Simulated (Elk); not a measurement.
# Dielectric function and optical constants of BAs

Aim: the dielectric function of BAs, and the optical constants that follow from it.

Main program and level: Elk 11.2.3 (patched build); DFT, PBE, all-electron APW+lo, Dirac cores, scalar-relativistic bands, independent-particle optical response without local fields.

### Step 1. Starting point

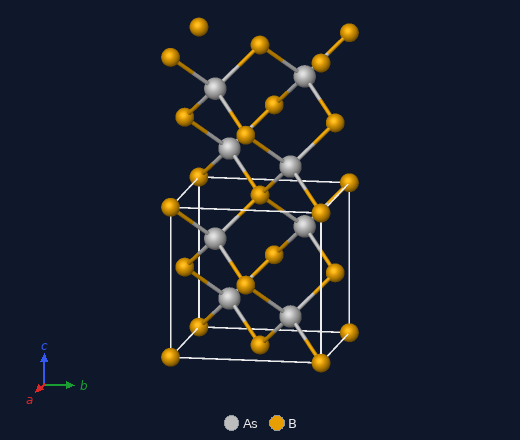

The starting structure, seen slightly off an axis (arsenic light grey, boron orange). 1×1×2 cells are drawn. This picture shows the conventional cell, with its axes. Bonds to atoms that aren't drawn are left out. Some periodic images of atoms are drawn too.

### Step 2. Ground state

First the ground state: is it a metal or has it a gap?

This step: DFT, PBE, all-electron APW+lo, Dirac cores, scalar-relativistic bands, ground state (Elk 11.2.3 (patched build)).

elk.in reads:

```
tasks
  0
  120

xctype
  20

nempty
  10

lorbcnd
  .true.

rgkmax
  7.0

swidth
  0.0018375

maxscl
  100

epsengy
  1e-05

sppath
  './'

avec
  0.000000000000 4.513610848669 4.513610848669
  4.513610848669 0.000000000000 4.513610848669
  4.513610848669 4.513610848669 0.000000000000

atoms
  2
  'As.in'
  1
  0.750000000000 0.750000000000 0.750000000000   0.000 0.000 0.000
  'B.in'
  1
  0.000000000000 0.000000000000 0.000000000000   0.000 0.000 0.000

ngridk
  11 11 11
```

The run is started by

```console
> OMP_NUM_THREADS=4 elk
```

Numbers of over 12 decimals in the logs are rounded to 6 here.

Output:

```text
┌─────────────────────────┐
│ Elk code version 11.2.3 │
└─────────────────────────┘

All units are atomic (Hartree, Bohr, etc.)

┌─────────────────────────────────────────────────┐
│ Ground-state run starting from atomic densities │
└─────────────────────────────────────────────────┘

Lattice vectors :
   0.000000000       4.513610849       4.513610849
   4.513610849       0.000000000       4.513610849
   4.513610849       4.513610849       0.000000000

Reciprocal lattice vectors :
 -0.6960264761      0.6960264761      0.6960264761
  0.6960264761     -0.6960264761      0.6960264761
  0.6960264761      0.6960264761     -0.6960264761

Unit cell volume      :    183.9087250
Brillouin zone volume :    1.348768055

Muffin-tin inner radius fraction :   0.1000000000E-01

Nuclei treated as point charges

Species : 1 (As)
 parameters loaded from : As.in
 name : arsenic
 nuclear charge    :   -33.00000000
 electronic charge :    33.00000000
 atomic mass :    136573.7220
 muffin-tin radius :    2.205086662
 number of radial points in muffin-tin :    993
 inner part over the whole radius :   0.9951774363E-02
 number on inner part of muffin-tin    :    701
 approximate nuclear radius :   0.7712558785E-04
 number of mesh points to nuclear radius :    343
 atomic positions (lattice), magnetic fields (Cartesian) :
  1 :   0.00000000  0.00000000  0.00000000    0.00000000  0.00000000  0.00000000

Species : 2 (B)
 parameters loaded from : B.in
 name : boron
 nuclear charge    :   -5.000000000
 electronic charge :    5.000000000
 atomic mass :    19707.24742
 muffin-tin radius :    1.653814996
 number of radial points in muffin-tin :    593
 inner part over the whole radius :   0.9982433238E-02
 number on inner part of muffin-tin    :    404
 approximate nuclear radius :   0.4534157419E-04
 number of mesh points to nuclear radius :    162
 atomic positions (lattice), magnetic fields (Cartesian) :
  1 :   0.25000000  0.25000000  0.25000000    0.00000000  0.00000000  0.00000000

Total number of atoms per unit cell :    2
Total muffin-tin volume :    63.85972064
 ratio of muffin-tin to unit cell volume :   0.3472359488

Spin treatment :
 spin-unpolarised

Number of Bravais lattice symmetries :   48
Number of crystal symmetries         :   24
Crystal has no inversion symmetry
Complex Hermitian eigensolver will be used

k-point grid :     11    11    11
k-point offset :    0.000000000       0.000000000       0.000000000
k-point set is reduced with full crystal symmetry group
Total number of k-points :       91

Muffin-tin radius times maximum |G+k| :    7.000000000
 using average radius
Maximum |G+k| for APW functions       :    3.627975326
Maximum (1/2)|G+k|²                   :    6.581102483
Maximum |G| for potential and density :    12.00000000
Constant for pseudocharge density :    7
 order of it for each species :   14  14
 order of it for pair densities of each species (exact exchange by exxq0 0: 14) :   13   5
Radial integration step length :    1

G-vector grid sizes :     25    25    25
Number of G-vectors :     5329

Maximum angular momentum used for
 APW functions            :    8
 outer part of muffin-tin :    6
 inner part of muffin-tin :    2

Total nuclear charge    :   -38.00000000
Total core charge       :    20.00000000
Total valence charge    :    18.00000000
Total excess charge     :    0.000000000
Total electronic charge :    38.00000000

Effective Wigner radius, rₛ :    1.049325055

Number of empty states         :     20
Total number of valence states :     30
Total number of core states    :     20

Conduction state local-orbitals added automatically
Third-order local-orbitals added for an l without core states : F
Total number of local-orbitals :    117

Exchange-correlation functional :     20     0     0
 Perdew-Burke-Ernzerhof, Phys. Rev. Lett. 77, 3865 (1996)
 gradient requirement :    1
 generalised gradient approximation (GGA)

Smearing type :    3
 Fermi-Dirac
Smearing width :   0.1837500000E-02
Effective electronic temperature (K) :    580.2366081

Mixing type :    3
 Broyden mixing, J. Phys. A: Math. Gen. 17, L317 (1984)

Kohn-Sham potential initialised from atomic data

┌──────────────────────────────┐
│ Self-consistent loop started │
└──────────────────────────────┘

┌─────────────────┐
│ Loop number : 1 │
└─────────────────┘

Energies :
 Fermi                       :     0.186179
 sum of occupied eigenvalues :     -1318.4787560275
 electron kinetic            :      2335.7737991193
 core electron kinetic       :      2152.0024551077
 Coulomb                     :     -4534.1283342450
 Coulomb potential           :     -3538.5221470143
 nuclear-nuclear             :     -297.55420444288
 electron-nuclear            :     -4939.9717212910
 Hartree                     :      703.39759148895
 Madelung                    :     -2764.8672607378
 xc potential                :     -115.73040813253
 exchange                    :     -86.164859880303
 correlation                 :     -1.798865
 electron entropic           :    -0.76830898582418E-11
 total energy                :     -2286.3182600741

Density of states at Fermi energy :   0.1182429237E-06
 (states/Hartree/unit cell)

Estimated indirect band gap :   0.6680063221E-01
 from k-point 1 to k-point 39
Estimated direct band gap   :   0.1461431169
 at k-point 1

Charges :
 core                        :    20.00000000
 valence                     :    18.00000000
 interstitial                :    3.184605843
 muffin-tins (core leakage)
  species : 1 (As)
   atom 1                    :    30.90549161     (  0.4848802974E-03)
  species : 2 (B)
   atom 1                    :    3.909902548     (  0.1842980454E-03)
 total in muffin-tins        :    34.81539416
 total calculated charge     :    37.99980611
 total charge                :    38.00000000
 error                       :   0.1938920199E-03

┌─────────────────┐
│ Loop number : 2 │
└─────────────────┘

Energies :
 Fermi                       :     0.187579
 sum of occupied eigenvalues :     -1318.4632915263
 electron kinetic            :      2335.4075643940
 core electron kinetic       :      2151.7600137268
 Coulomb                     :     -4534.1555924961
 Coulomb potential           :     -3538.4913619808
 nuclear-nuclear             :     -297.55420444288
 electron-nuclear            :     -4940.0560513905
 Hartree                     :      703.45466333727
 Madelung                    :     -2764.9099115057
 xc potential                :     -115.37949393945
 exchange                    :     -86.165690615305
 correlation                 :     -1.798965
 electron entropic           :    -0.84528509797232E-11
 total energy                :     -2286.7126834457

Density of states at Fermi energy :   0.1305778724E-06
 (states/Hartree/unit cell)

Estimated indirect band gap :   0.6634558380E-01
 from k-point 1 to k-point 39
Estimated direct band gap   :   0.1455479803
 at k-point 1

Charges :
 core                        :    20.00000000
 valence                     :    18.00000000
 interstitial                :    3.185206557
 muffin-tins (core leakage)
  species : 1 (As)
   atom 1                    :    30.91098577     (  0.4845281233E-03)
  species : 2 (B)
   atom 1                    :    3.903807669     (  0.1844485724E-03)
 total in muffin-tins        :    34.81479344
 total calculated charge     :    37.99980370
 total charge                :    38.00000000
 error                       :   0.1962957677E-03

RMS change in Kohn-Sham potential (target) :    3.879495004     (  0.1000000000E-05)
Absolute change in total energy (target)   :   0.3944233716     (  0.1000000000E-04)

[... 12 loops left out ...]

┌──────────────────┐
│ Loop number : 15 │
└──────────────────┘

Energies :
 Fermi                       :     0.312620
 sum of occupied eigenvalues :     -1314.7153887070
 electron kinetic            :      2336.7055545053
 core electron kinetic       :      2151.7928759918
 Coulomb                     :     -4534.6787683288
 Coulomb potential           :     -3537.0246731017
 nuclear-nuclear             :     -297.55420444288
 electron-nuclear            :     -4942.5198501724
 Hartree                     :      705.39528628655
 Madelung                    :     -2766.1664317779
 xc potential                :     -114.39627011065
 exchange                    :     -86.170603353342
 correlation                 :     -1.803607
 electron entropic           :    -0.19996795429370E-08
 total energy                :     -2285.9474244891

Density of states at Fermi energy :   0.4394642916E-04
 (states/Hartree/unit cell)

Estimated indirect band gap :   0.4471316769E-01
 from k-point 1 to k-point 39
Estimated direct band gap   :   0.1205784887
 at k-point 1

Charges :
 core                        :    20.00000000
 valence                     :    18.00000000
 interstitial                :    3.227434298
 muffin-tins (core leakage)
  species : 1 (As)
   atom 1                    :    31.14783679     (  0.4734183609E-03)
  species : 2 (B)
   atom 1                    :    3.624728914     (  0.1879675755E-03)
 total in muffin-tins        :    34.77256570
 total calculated charge     :    37.99967306
 total charge                :    38.00000000
 error                       :   0.3269449800E-03

RMS change in Kohn-Sham potential (target) :   0.1429425432E-06 (  0.1000000000E-05)
Absolute change in total energy (target)   :   0.8374246590E-05 (  0.1000000000E-04)

Convergence targets achieved

┌──────────────────┐
│ Loop number : 16 │
└──────────────────┘

Energies :
 Fermi                       :     0.312620
 sum of occupied eigenvalues :     -1314.7153882178
 electron kinetic            :      2336.7055553115
 core electron kinetic       :      2151.7928765386
 Coulomb                     :     -4534.6787687060
 Coulomb potential           :     -3537.0246736271
 nuclear-nuclear             :     -297.55420444288
 electron-nuclear            :     -4942.5198503880
 Hartree                     :      705.39528612489
 Madelung                    :     -2766.1664318925
 xc potential                :     -114.39626990218
 exchange                    :     -86.170603346999
 correlation                 :     -1.803607
 electron entropic           :    -0.19996829457486E-08
 total energy                :     -2285.9474240549

Density of states at Fermi energy :   0.4394650986E-04
 (states/Hartree/unit cell)

Estimated indirect band gap :   0.4471316111E-01
 from k-point 1 to k-point 39
Estimated direct band gap   :   0.1205784856
 at k-point 1

Charges :
 core                        :    20.00000000
 valence                     :    18.00000000
 interstitial                :    3.227434343
 muffin-tins (core leakage)
  species : 1 (As)
   atom 1                    :    31.14783676     (  0.4734183654E-03)
  species : 2 (B)
   atom 1                    :    3.624728898     (  0.1879675731E-03)
 total in muffin-tins        :    34.77256566
 total calculated charge     :    37.99967306
 total charge                :    38.00000000
 error                       :   0.3269449775E-03

┌──────────────────────────────┐
│ Self-consistent loop stopped │
└──────────────────────────────┘

Warning : core states of species 1 leak from the muffin-tin :   0.4734183654E-03

Warning : core states of species 2 leak from the muffin-tin :   0.1879675731E-03

Wrote STATE.OUT
```

Run time: 16 s. Hardware: 4 threads of AMD EPYC 7R13 (Zen 3), shared host; peak memory 0.09 GiB; 53 s of CPU time.

This step gave:

| Property | Result |
| --- | --- |
| total energy | -2286 Ha |
| Fermi energy | 8.507 eV |
| DOS at the Fermi level | 1.62e-6 states/eV/cell |
| gap on the k-mesh | 1.217 eV |
| direct gap on the mesh | 3.281 eV |

There is a gap, 1.22 eV on this mesh (points off the mesh can give less), so no carriers' term is needed.

### Step 3. Independent particles

With the density converged, the vertical transitions are summed over the zone.

This step: DFT, PBE, all-electron APW+lo, Dirac cores, scalar-relativistic bands, independent-particle optical response without local fields (Elk 11.2.3 (patched build)).

elk.in: that of step 2 with these lines changed.

```diff
@@ -1,4 +1,6 @@
 tasks
-  0
-  120
+  121
+
+optcomp
+  1 1
 
@@ -17,9 +19,7 @@
 swidth
-  0.0018375
+  0.0055124
 
-maxscl
-  100
-
-epsengy
-  1e-05
+wplot
+  400 100 0
+  0.0 0.51449
```

The run is started by

```console
> OMP_NUM_THREADS=4 elk
```

Output:

```text
┌─────────────────────────────────┐
│ Elk code version 11.2.3 started │
└─────────────────────────────────┘

Info(readinput): the functional depends on the density's gradient
 muffin-tin radial points multiplied by    2.00000
 (not where nrmtscf is given)

┌────────────────────┐
│ Current task : 121 │
└────────────────────┘
Info(checkmt): changed muffin-tin radius of species 1 (As) from   2.4000 to   2.2051
Info(checkmt): changed muffin-tin radius of species 2 (B) from   1.8000 to   1.6538

Info(findsymcrys): atomic basis shift (lattice) :
  0.2500000000      0.2500000000      0.2500000000
See GEOMETRY.OUT for new atomic positions

Info(dielectric):
 dielectric tensor written to EPSILON_ij.OUT
 optical conductivity written to SIGMA_ij.OUT
 for components
  i = 1, j = 1

┌──────────────────┐
│ Elk code stopped │
└──────────────────┘
```

Elapsed: 1.2 s, on 4 threads; peak memory 0.03 GiB; 4.6 s of CPU time.

Read-outs, printed or worked out from the files:

| Property | Result |
| --- | --- |
| electronic dielectric constant ε∞, mean over x, y and z (by symmetry where fewer were run) | 10.09 |
| main peak of Im epsilon, first axis | 5.529 eV |

The Im ε, E ∥ x has structure finer than the step of the table below, so its rows give means over 0.5 eV, whole bins alone (the curve runs from 0 to 14.0 eV). Peaks (eV: height): 5.53: 31.9, 6.65: 22.1.

Values under the direct gap are tails of Lorentzian lines. Table of Im ε, E ∥ x by photon energy; means over each step:

| photon energy (eV) | Im ε, E ∥ x |
| --- | --- |
| 0.5 | 0.0482 |
| 1.0 | 0.103 |
| 1.5 | 0.175 |
| 2.0 | 0.283 |
| 2.5 | 0.488 |
| 3.0 | 1.20 |
| 3.5 | 4.22 |
| 4.0 | 10.1 |
| 4.5 | 13.1 |
| 5.0 | 18.4 |
| 5.5 | 27.6 |
| 6.0 | 16.3 |
| 6.5 | 17.8 |
| 7.0 | 14.0 |
| 7.5 | 8.10 |
| 8.0 | 4.77 |
| 8.5 | 3.71 |
| 9.0 | 3.45 |
| 9.5 | 4.02 |
| 10.0 | 2.79 |
| 10.5 | 1.94 |
| 11.0 | 1.52 |
| 11.5 | 1.34 |
| 12.0 | 1.69 |
| 12.5 | 1.32 |
| 13.0 | 1.12 |
| 13.5 | 1.04 |

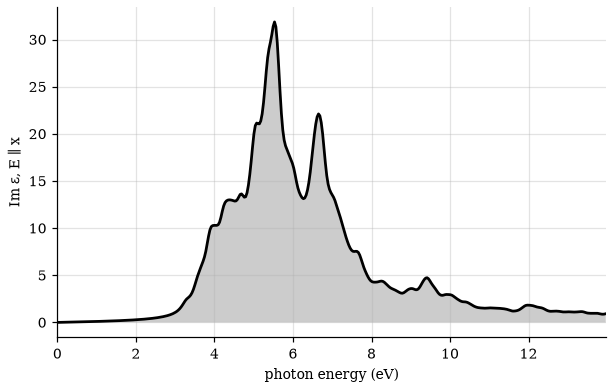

Im ε, E ∥ x, plotted against photon energy.

The Re ε, E ∥ x by photon energy:

| photon energy (eV) | Re ε, E ∥ x |
| --- | --- |
| 0 | 10.1 |
| 1 | 10.4 |
| 2 | 11.6 |
| 3 | 15.0 |
| 4 | 17.4 |
| 5 | 17.7 |
| 6 | -3.63 |
| 7 | -8.88 |
| 8 | -6.64 |
| 9 | -3.31 |
| 10 | -3.62 |
| 11 | -2.44 |
| 12 | -1.65 |
| 13 | -1.45 |

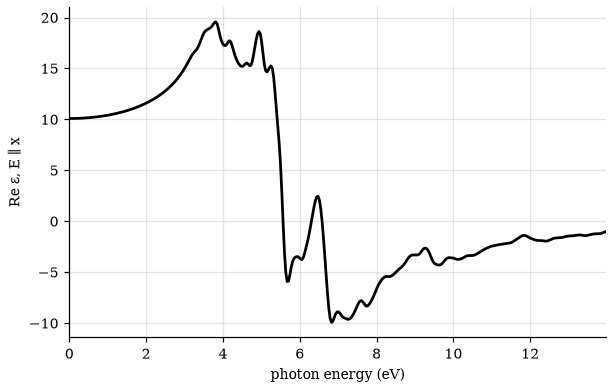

Re ε, E ∥ x, plotted against photon energy.

Refractive index n and extinction k against photon energy:

| photon energy (eV) | n | k |
| --- | --- | --- |
| 0 | 3.18 | 0 |
| 1 | 3.23 | 0.0159 |
| 2 | 3.41 | 0.0411 |
| 3 | 3.88 | 0.137 |
| 4 | 4.34 | 1.19 |
| 5 | 4.71 | 2.10 |
| 6 | 2.59 | 3.21 |
| 7 | 1.91 | 3.54 |
| 8 | 0.807 | 2.70 |
| 9 | 0.887 | 2.02 |
| 10 | 0.722 | 2.03 |
| 11 | 0.471 | 1.63 |
| 12 | 0.638 | 1.43 |
| 13 | 0.439 | 1.28 |

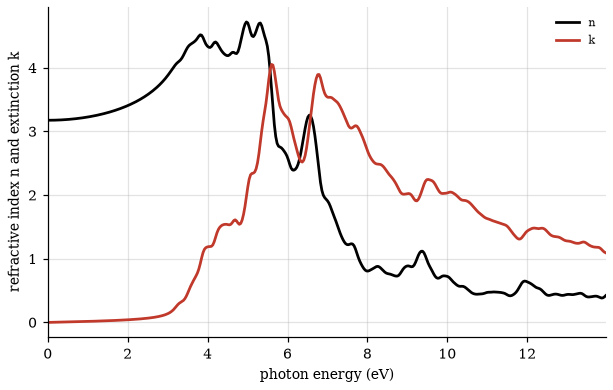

Refractive index n and extinction k, plotted against photon energy.

The reflectivity at normal incidence, E ∥ x by photon energy; read off at these points:

| photon energy (eV) | reflectivity at normal incidence, E ∥ x (%) |
| --- | --- |
| 0.00 | 27.2 |
| 0.50 | 27.3 |
| 1.00 | 27.8 |
| 1.50 | 28.6 |
| 2.00 | 29.8 |
| 2.50 | 31.7 |
| 3.00 | 34.9 |
| 3.50 | 39.4 |
| 4.00 | 42.0 |
| 4.50 | 42.8 |
| 5.00 | 49.1 |
| 5.50 | 58.5 |
| 5.63 | 61.9 |
| 6.00 | 55.4 |
| 6.50 | 50.2 |
| 7.00 | 63.6 |
| 7.50 | 66.7 |
| 7.91 | 70.8 |
| 8.00 | 69.4 |
| 8.50 | 64.7 |
| 9.00 | 53.6 |
| 9.50 | 56.7 |
| 10.00 | 59.3 |
| 10.50 | 64.8 |
| 10.64 | 66.5 |
| 11.00 | 60.9 |
| 11.50 | 60.0 |
| 12.00 | 46.2 |
| 12.50 | 57.9 |
| 13.00 | 52.7 |
| 13.50 | 53.9 |

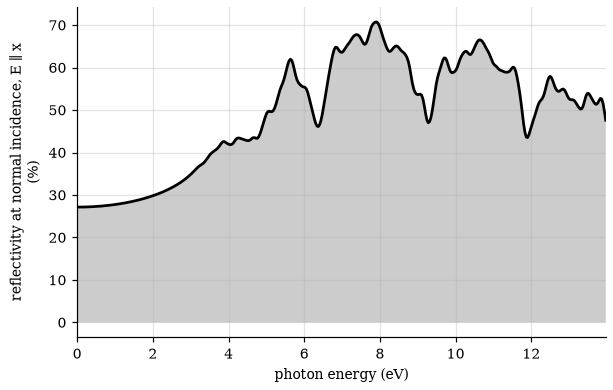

Reflectivity at normal incidence, E ∥ x, plotted against photon energy.

The loss function −Im 1/ε at q → 0, E ∥ x has structure finer than the step of the table below, so its rows give means over 1 eV, whole bins alone (the curve runs from 0 to 14.0 eV). Peaks (eV: height): 9.2: 0.177, 11.8: 0.360.

Values under the direct gap are tails of Lorentzian lines. Table of loss function −Im 1/ε at q → 0, E ∥ x by energy loss; means over each step:

| energy loss (eV) | loss function −Im 1/ε at q → 0, E ∥ x |
| --- | --- |
| 1 | 9.5e-4 |
| 2 | 0.00211 |
| 3 | 0.00565 |
| 4 | 0.0230 |
| 5 | 0.0303 |
| 6 | 0.0560 |
| 7 | 0.0499 |
| 8 | 0.0739 |
| 9 | 0.139 |
| 10 | 0.128 |
| 11 | 0.177 |
| 12 | 0.282 |
| 13 | 0.324 |

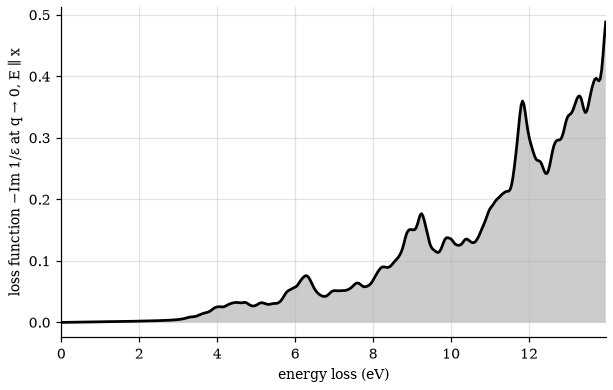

Loss function −Im 1/ε at q → 0, E ∥ x against energy loss.

From ε follow the optical constants at some laser and lamp lines:

| wavelength (nm) | n | k | R (%) | 1/α |
| --- | --- | --- | --- | --- |
| 800 | 3.30 | 0.028 | 28.7 | 2.3 µm |
| 633 | 3.40 | 0.040 | 29.7 | 1.3 µm |
| 405 | 3.93 | 0.158 | 35.4 | 204 nm |
| 365 | 4.20 | 0.347 | 38.1 | 84 nm |
| 308 | 4.32 | 1.191 | 41.9 | 21 nm |
| 248 | 4.71 | 2.099 | 49.1 | 9.4 nm |
| 193 | 2.99 | 2.586 | 47.1 | 5.9 nm |

Below the direct gap, k and the depth come from the tails of the Lorentzian lines, not from transitions.

Rows near the edge hang on the gap, which this functional as a rule makes too small, and phonon-assisted absorption is left out.

### Step 4. Outcome

| Property | Result |
| --- | --- |
| electronic dielectric constant ε∞, mean over x, y and z (by symmetry where fewer were run) (independent particles) | 10.1 |
| main peak of Im epsilon, first axis | 5.53 eV |

What this shows: At this level (PBE, independent particles) BAs has ε∞ = 10.1 and n = 3.21 at 1550 nm, and Im ε peaks at 5.5 eV. On the mesh the gap is 1.22 eV and the least direct gap 3.28 eV, so on this mesh the band edges lie at different points. Distinct maxima of Im ε, read by a parabola through the highest points, lie at 5.53 eV (32), 6.65 eV (22) and 9.41 eV (4.7). Excitons and phonon-assisted transitions are missing, and so are local fields; PBE gaps are as a rule too small, which pulls the onset down and ε∞ up. The sum runs over mesh points, so small or evenly spaced maxima can still be ripples of the mesh.

[Machine, clock and banner lines and Python warnings are left out of the logs.]

[Logs are printed without paths, hosts, clocks, repeated set-up lines and the standing remarks that a program may print on its own settings, such as how far it seeks lower states.]

[Hosts, paths, dates, database ids (printed as entryN), source tags and the programs' standing remarks are cut or masked in the printed files.]
